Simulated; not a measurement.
# Neighbours in EuCo₂P₂, shell by shell

EuCo₂P₂ in the tetragonal space group I4/mmm, with a = 3.750 Å and c = 11.018 Å. The picture shows the structure after relaxing cell and atoms with PBE.

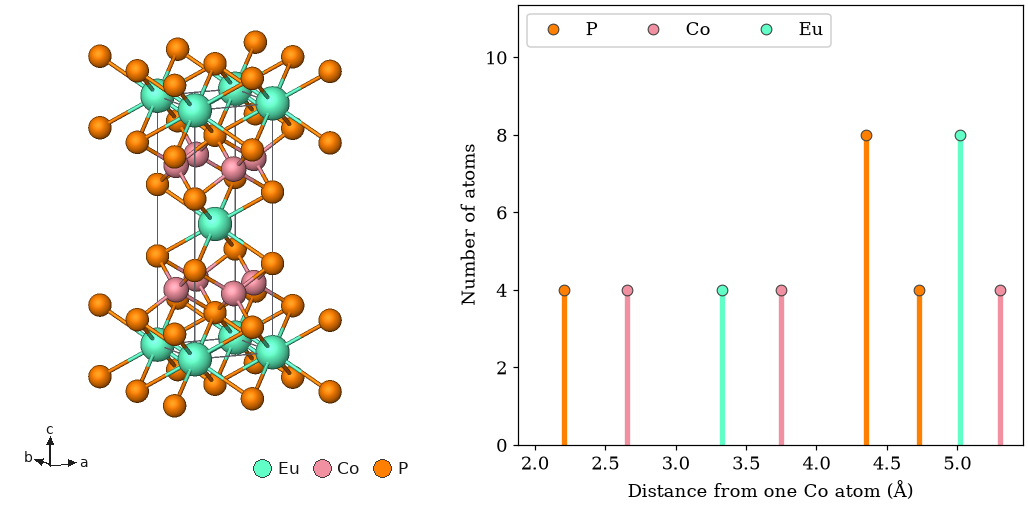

Counting outward from one Co, the atoms come in shells: 4 P at 2.21 Å, 4 Co at 2.65 Å, 4 Eu at 3.33 Å and 4 Co at 3.75 Å. These are the distances at which a pair distribution function of the crystal peaks. The nearest other Co atoms lie 2.65 Å away, 1.20 times as far as the first shell.

| distance (Å) | element | atoms |
| --- | --- | --- |
| 2.211 | P | 4 |
| 2.651 | Co | 4 |
| 3.332 | Eu | 4 |
| 3.750 | Co | 4 |
| 4.353 | P | 8 |
| 4.726 | P | 4 |
| 5.016 | Eu | 8 |
| 5.303 | Co | 4 |

The run (cell relaxation, PBE, spin-polarised, EuCo2P2, 5 atoms, k-mesh 12×12×12, cutoff 420 eV) took 1.8 min on 8 threads of Arm Neoverse V1, shared host.
